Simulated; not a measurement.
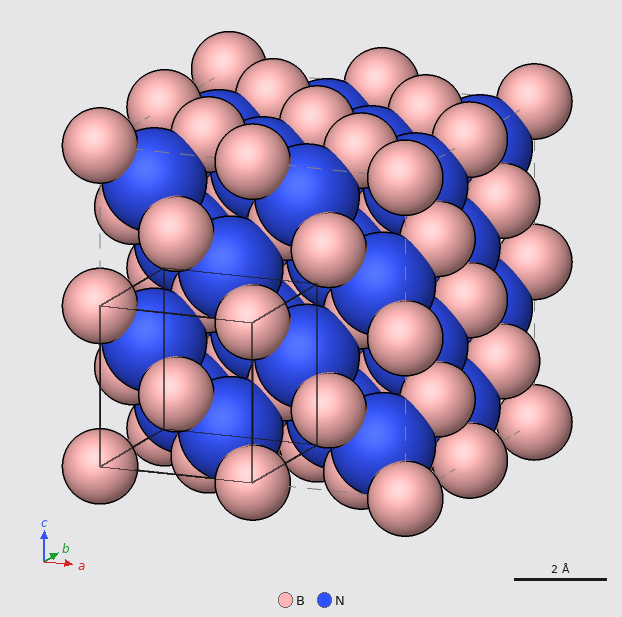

Drawn in the space-filling manner and seen slightly off an axis. 2×2×2 cells are drawn; the solid outline is the conventional unit cell.

BN, space group F-43m (No. 216), a = 3.62 Å, b = 3.62 Å, c = 3.62 Å, α = 90.00°, β = 90.00°, γ = 90.00°.

Computational set-up: DFT PBE, scalar-relativistic, plane waves, PAW, plane waves up to 420 eV, k-points about 0.25 Å⁻¹ apart, no spin polarisation.

How large a gap does the method give, if there is one?

Answer. An insulator at this level, with a gap of 4.46 eV on the k-mesh (the true edges may lie between mesh points, so the gap can be somewhat smaller).

It goes back to a structure as deposited in the Crystallography Open Database. Cell shown after relaxation with DFT PBE, scalar-relativistic, plane waves, PAW.

A run of the PBE cell relaxation behind this (2 atoms in its input) needed 1.9 s on one thread of Arm Neoverse V2, with a peak memory of 0.25 GiB. The host was shared, and the program was a development build.
